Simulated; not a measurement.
## Single-point calculation, with input and output: Hf$_{16}$ClO$_{31}$ (part 1 of 2)

The run: single-point calculation of Hf$_{16}$ClO$_{31}$ (defect cell, 48 atoms in the cell). Method and program: DFT PBE, scalar-relativistic, plane waves, PAW, spin-polarised.

The structure derives from a Materials Project entry.

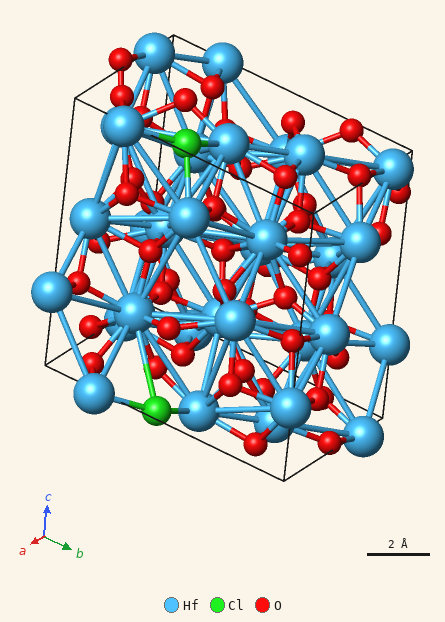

**Figure 1.** The structure (ball-and-stick view of the cell of the calculation, seen slightly off an axis). An atom can appear more than once, as a periodic image.

### Results in brief

| quantity | value |
| --- | --- |
| outcome | converged |
| electrons treated | 609 |
| free energy | −270289.7165 eV |
| Fermi energy | 19.413 eV |
| gap on the k-point mesh | 0.60 eV |
| net moment of the cell | −1.00 μB |
| integrated absolute moment | 1.04 μB |
| largest force (length of the vector) | 0.032 eV/Å |
| hardware | 4 threads of Arm Neoverse V2, 24 GiB of memory available, shared host |
| wall time | 6 min (CPU time 24 min) |
| peak memory | 5.1 GiB |

### Remarks

Notes on the run: the state was not tested for a lower one. Spin–orbit coupling is left out, which matters for Hf.

### Input file
```yaml
crystal:
  lattice:
    - [-5.080319, 5.164867, 4.890884]
    - [5.080319, -5.164867, 4.890884]
    - [5.080319, 5.164867, -4.890884]
  atoms:
    - { symbol: Hf, position: [-0.0018105921, -0.0059146306, 0.2709505061] }
    - { symbol: Hf, position: [0.5041845309, 0.49861675, 0.2795064622] }
    - { symbol: Hf, position: [0.5099282729, 0.0185657481, 0.785767085], spin: -0.02 }
    - { symbol: Hf, position: [0.0124871767, 0.5115097569, 0.7764155835] }
    - { symbol: Hf, position: [0.7546850066, 0.0258423724, 0.5021064439] }
    - { symbol: Hf, position: [0.251871029, 0.5269418852, 0.5019191034] }
    - { symbol: Hf, position: [0.2539211889, 0.0239355941, 1.0014199457] }
    - { symbol: Hf, position: [0.6904198608, 0.5189483927, 0.9808070997], spin: -0.06 }
    - { symbol: Hf, position: [0.732357147, 0.2342422216, 0.2332041136] }
    - { symbol: Hf, position: [0.2392527083, 0.7443247525, 0.2354721898] }
    - { symbol: Hf, position: [0.2267460688, 0.2172445736, 0.7078644445], spin: -0.05 }
    - { symbol: Hf, position: [0.7190497936, 0.7234254732, 0.7169761148] }
    - { symbol: Hf, position: [0.0335402708, 0.2194048109, -0.0024903377] }
    - { symbol: Hf, position: [0.5171756612, 0.7606740349, 0.0027866085], spin: -0.01 }
    - { symbol: Hf, position: [0.5332628582, 0.2470630691, 0.5127830012], spin: -0.03 }
    - { symbol: Hf, position: [0.0274875527, 0.7451630226, 0.4966248526] }
    - { symbol: Cl, position: [0.9320468644, 0.438798046, 0.0038907459] }
    - { symbol: O, position: [0.4648783066, 0.9698741748, 0.0040500955] }
    - { symbol: O, position: [0.4627145492, 0.460506561, 0.5030475637] }
    - { symbol: O, position: [0.9618798102, 0.9582249366, 0.4974388148] }
    - { symbol: O, position: [0.295715958, 0.2856610474, -0.0022041915] }
    - { symbol: O, position: [0.7797435349, 0.7910461175, -0.0041344354] }
    - { symbol: O, position: [0.7971667654, 0.2946622597, 0.507409244] }
    - { symbol: O, position: [0.2945901225, 0.7943384621, 0.5023582329] }
    - { symbol: O, position: [0.7549744723, 0.0064067134, 0.2526112701] }
    - { symbol: O, position: [0.253593918, 0.5003957065, 0.2495353464] }
    - { symbol: O, position: [0.2511944031, -0.0017915159, 0.7483673355], spin: -0.01 }
    - { symbol: O, position: [0.7554983802, 0.5093488749, 0.7532000759] }
    - { symbol: O, position: [0.4970495199, 0.2443317082, 0.2584551203] }
    - { symbol: O, position: [0.9861366299, 0.7398707652, 0.2443221036] }
    - { symbol: O, position: [1.0086533453, 0.251824809, 0.7529811293] }
    - { symbol: O, position: [0.5016585364, 0.7609374718, 0.7498342064] }
    - { symbol: O, position: [0.2746526502, 0.090016719, 0.476298117], spin: -0.02 }
    - { symbol: O, position: [0.7822184445, 0.601113742, 0.48762867] }
    - { symbol: O, position: [0.7857839238, 0.1084824356, 1.0012429725] }
    - { symbol: O, position: [0.277293231, 0.6139674775, 1.003421138] }
    - { symbol: O, position: [0.9778961604, 0.4671699961, 0.3359605082] }
    - { symbol: O, position: [0.4810530405, 0.9683547889, 0.3265485816] }
    - { symbol: O, position: [0.4410085663, 0.4847437765, 0.8160568531], spin: -0.03 }
    - { symbol: O, position: [0.9706523845, 0.9540466634, 0.818640454] }
    - { symbol: O, position: [0.6150030659, 0.2992219611, 0.0313816833], spin: -0.03 }
    - { symbol: O, position: [0.1131218011, 0.7908564916, 0.0116778318] }
    - { symbol: O, position: [0.1102827296, 0.2794693439, 0.4938728596] }
    - { symbol: O, position: [0.6142120161, 0.7840265862, 0.5021890551] }
    - { symbol: O, position: [0.1442917984, 0.1380291571, 0.1742767253] }
    - { symbol: O, position: [0.6231707808, 0.6506651274, 0.1726613181] }
    - { symbol: O, position: [0.6485372074, 0.1361633474, 0.6727828015], spin: -0.02 }
    - { symbol: O, position: [0.1509646231, 0.6509846755, 0.6824564567] }
magnetization:
  spin_polarized: true
basis:
  ecutwfc: 420
  fft_grid_basis: typed
kpoints:
  mp_grid: { grid: [2, 2, 2] }
hamiltonian:
  xc: pbe
  pseudopotentials: { kind: paw }
scf:
  occupations: { method: gaussian, width: 0.05 }
  n_extra_bands: 18
output:
  forces: true
  stress: false
  eigenvalues: true
  bader: false
  write_density: false
  volumetric_format: npy
  populations: true
  band_densities:
    - { e_range: [-0.9, -0.29] }
    - { e_range: [0.29, 0.9] }
    - { e_range: [-0.42, -0.27] }
    - { e_range: [0.27, 0.57] }
  dos:
    e_range: [-30, 8]
    de: 0.02
    method: { smearing: { sigma: 0.03, scheme: gaussian } }
    projected: { site_lists: { Cl: [Cl], Hf: [Hf], O: [O] } }
checkpoint:
  read: start.run
  write: ck
  compress: false
  write_wavefunctions: false
  write_every: 100000
```

Launched with:
```bash
dft run input.yaml --threads 4 --pin off --max-ram 10240MiB --backend cpu --events-out ev --progress --plain --runs-dir out
```

### Output
```
Warning: the band count 323 (scf.n_extra_bands) hosts the net moment |M| = 0.2800 μB (N_el = 609) but caps the reachable moment at 2·n_bands − N_el = 37.0000 μB, below the 366 bands that the automatic rule leaves for it — a moment growing past the seed, or the majority channel's smearing tail, pins there with fewer empty majority states than that count leaves; raise or omit scf.n_extra_bands unless the cap is intended
Warning: checkpoint.read: spin seed differs: saved 7bd2af9892ab…, current bb8ad0cf61ca…; the loaded state replaces the seed-built initial guess (but the starting_ns of a DFT+U solve that opens without the state's occupation matrices), so the run may converge into the producing seed's basin, or, where the symmetry group that follows from this deck's starting moments and starting_ns does not hold the saved magnetisation, lose that magnetisation at its first build. Where atoms have moved since the state was saved, this difference can also decide whether moments are moved with them. A self-consistent run of this deck without the state starts from its starting moments and, under a DFT+U term, its starting_ns
scf.n_extra_bands = 18 over 305 filled bands (N_el = 609.0): the run solves 323 bands
Engine: dft, aarch64-unknown-linux-gnu
Pseudopotentials: kind: paw
Pseudopotential: Hf, paw, valence charge 26, recommended cutoff 420 eV (normal), Hf.paw
Pseudopotential: Cl, paw, valence charge 7, recommended cutoff 420 eV (normal), Cl.paw
Pseudopotential: O, paw, valence charge 6, recommended cutoff 420 eV (normal), O.paw
Functional definition: PBE
  parameter kappa = 0.804
  parameter beta = 0.06672455060314922
  exchange = pbe_x(kappa = kappa, mu = beta*pi^2/3)
  correlation = pbe_c(beta = beta)
Crystal: 48 atoms, lattice volume = 513.331 Å³
Basis set: ecut = 420 eV, 10089 PW (Γ), exchange–correlation on 120×120×120 points (8 copies of the dense FFT grid, shifted against one another)
Bands: 323, of which v1, the nominal top of the filled ones, is band 305 counted from 1 (304 counted from 0)
Symmetry: 1 space group operations
Space group: P1 (ITA 1), of the structure as read, at distance tolerance 8.0e-5 Å
Magnetic group: BNS 1.1 (UNI 1), of the structure as read, at distance tolerance 8.0e-5 Å
k-points: 8
Non-local potential: Hf, projectors of the file, l = 0: 3, l = 1: 2, l = 2: 2, l = 3: 3
Non-local potential: Cl, projectors of the file, l = 0: 2, l = 1: 2, l = 2: 2
Non-local potential: O, projectors of the file, l = 0: 2, l = 1: 2, l = 2: 1
PAW form: soft (Blöchl's): semilocal exchange-correlation on the pseudo side does not see the compensation charge
PAW one-centre angular grid: Hf, 590 points (default); XC on 64 Gauss nodes
PAW one-centre angular grid: Cl, 110 points (default); XC on 64 Gauss nodes
PAW one-centre angular grid: O, 110 points (default); XC on 64 Gauss nodes
Initial density: read from a saved state, or passed on in memory by an earlier SCF of this step, an earlier step, the calling program or the single point that the run made first
Stability of the state it starts from, as read at its close in the collinear treatment: not read negative (Ritz values of 1 − χ₀K, real part plus size of imaginary part, from 0.90 to 1.0, by its mixing steps under no symmetry); its run was given moments
Starting moments: Σ|m| = 0.28 μB on 10 of 48 sites; this step starts from the density that it was given
Initial wavefunctions: pseudopotential atomic-orbital guess
Functional: x = pbe(κ = 0.804, μ = 0.2195149727645171), c = pbe(β = 0.06672455060314922)
iter 1 solved again at ethr=3.84e-8 eV; its pass at ethr=3.10e-3 eV (dr2=2.34e-4 eV) is discarded
SCF iter   1: F=—  HF=-270289.717244 eV  |F-HF|=—  |Δ(HF+E_count)|=         —  Δρ=9.24e-7 (↑8.88e-7 ↓9.24e-7)  dr2=1.47e-8  dr2_m=3.12e-11  M=-1.000 μB ∫|m|=1.029 μB  β_m=0.30  ethr=3.84e-8  ⟨swp⟩=4.0  Hψ=33820  notcnv=0
eigensolver tolerance schedule: the retry pair's looser diagonalisation over-reported the residual by 15913.30 of it (diagonalisation noise at 0.25 of the residual, at the tolerance the schedule requests for it); recorded, not acted on — ethr = c·dr2/N_el stays at c = 1.0e-1
preconditioner: auto → Resta (q_TF=auto, 2.807 Å⁻¹)  ε∞=6.6  [insulator: Δε(μ)=0.602 eV  Ē_g=16.668 eV  σ=0.050 eV  W_gap=1.00  n_scr=192 (ndim 8)  ℏωp=39.4 eV  f_vac=0.012  D(μ)=0.00/eV (n_scr^D=0)  ε∞_Penn≈6.6]
spin=Collinear: Resta preconditioning applied to the charge; magnetization (m = ρ↑ − ρ↓) channel mixes plain (no charge-response kernel on spin).
SCF iter   2: F=—  HF=-270289.716548 eV  |F-HF|=—  |Δ(HF+E_count)|=   6.95e-4  Δρ=4.87e-7 (↑4.59e-7 ↓4.87e-7)  dr2=5.36e-9  dr2_m=2.13e-11  M=-1.000 μB ∫|m|=1.029 μB  β_m=0.38  ethr=2.41e-12  ⟨swp⟩=8.3  Hψ=24763  notcnv=0
SCF iter   3: F=-270289.716548 eV  HF=-270289.716548 eV  |F-HF|=5.82e-11  |Δ(HF+E_count)|=  5.82e-11  Δρ=2.91e-7 (↑2.79e-7 ↓2.91e-7)  dr2=2.27e-9  dr2_m=7.41e-12  M=-1.000 μB ∫|m|=1.029 μB  ethr=1.00e-12  ⟨swp⟩=1.5  Hψ=13912  notcnv=0
SCF 1 converged in 3 iterations: F = -270289.716548 eV  dr2 = 2.27e-9
  greatest PAW one-centre occupation: 0.999 electrons in one spin orbital (limit 2), on the Hf atom at site 0 (counted from 0), in its partial waves of l = 0
NSCF: frozen V_eff on 8 k-points
SCF converged after 3 iterations
Magnetization: -1.0000 μB (304.0000 up, 305.0000 down)
Absolute magnetization: 1.0381 μB (∫|ρ↑−ρ↓|, with the PAW one-centre terms)
Spin contamination: 0.0018 ħ² per cell (⟨S²⟩ above its minimum at these occupations)
Per-site moments (μB) at R_I (Å): [(-0.004250068139786977, 0.8319631356642114), (-0.0011383079904006299, 0.8330435516826132), (-0.02255291735887868, 0.8197757971670173), (-0.0020874360435199097, 0.8011687454488714), (-0.004890006631485973, 0.828751556586329), (-0.0008137083710427686, 0.8314701869610973), (-0.0019571519978483815, 0.8233347745590841), (-0.06493265910446507, 0.8351410790701724), (-0.004433372431004036, 0.8189337678734994), (-0.0009924799310433237, 0.8056097418576622), (-0.047288145509980686, 0.8343706977337434), (-0.002579520626995384, 0.8284582975227893), (-0.0013178133707338253, 0.837727551731806), (-0.0058397044969544735, 0.8293517481957552), (-0.03272884595213911, 0.8308366588947119), (-0.0021461901274981315, 0.8253689812878097), (-0.0010561191720758368, 0.9848662835055798), (-0.0012633158054801512, 0.8421432799922326), (-0.0001770455056938356, 0.8776611241214692), (-0.000982290006061984, 0.871188696025586), (-0.00031087255265076886, 0.8838003639126217), (-0.0017005533027349745, 0.8754491890620502), (-0.00032703754894667953, 0.8686336533961394), (-0.00014143156933914408, 0.8619740741742462), (-0.0016602264374490103, 0.8777031083594036), (-6.153591018769744e-5, 0.8797634300405782), (-0.005041624051686723, 0.8719850766834905), (-0.00396885796651218, 0.872385467955672), (-0.003041581604031361, 0.8774463845710156), (-0.0031610631972444512, 0.8688786105052506), (-0.00408856097892857, 0.885854638607135), (-0.003208182185547596, 0.8784430944119017), (-0.019222318652363717, 0.8308366588947119), (-0.0005152174058759904, 0.8253689812878097), (6.71753406217315e-5, 0.837727551731806), (-0.0002384160032078248, 0.8293517481957552), (-0.0003600819715550283, 0.8189337678734994), (-0.000148213010265416, 0.8056097418576622), (-0.02568908835438195, 0.8343706977337434), (-0.0004313480981973024, 0.8284582975227893), (-0.02605070936206811, 0.8351410790701724), (-0.0005380843781306249, 0.8233347745590841), (0.00015012932048322257, 0.8314701869610973), (-0.00016553552437735593, 0.828751556586329), (-0.0002399675581972346, 0.8319631356642114), (-0.0017267864755310775, 0.8330435516826132), (-0.021965657861974006, 0.8197757971670173), (-0.000217667737176351, 0.8011687454488714)]
Free energy (F): -270289.716548 eV
Harris-Foulkes:  -270289.716548 eV  (|F-HF|=5.82e-11)
Internal energy: -270289.716548 eV  (E = F + TS)
E sigma→0 (E₀):  -270289.716548 eV
Fermi energy:    19.413456 eV
--- Per-component energies (eV) ---
  E_band       = 1184.879969
  E_kinetic    = 12404.540393
  E_local      = -91494.967364  (includes V_loc(G=0)·N_el)
  E_nonlocal   = -18364.070789
  E_hartree    = 42147.176271
  E_xc         = -7217.296255
  E_vxc        = -7331.473826  (∫ρ·V_xc dr)
  E_paw        = -116406.286236  (= ΣΔE_a)
  E_vpaw       = 21676.422806  (= ΣTr[D̂ρ^β])
  E_aug_tail   = 0.077388  (compensation charges beyond the density's cutoff)
  E_ewald      = -91358.889956
  E_smearing   = -0.000000  (= −TS)
  E_closure    = -0.000000  (closes the sum)
  Σ components = -270289.716548   (vs F -270289.716548, Δ=0.00e0)
```
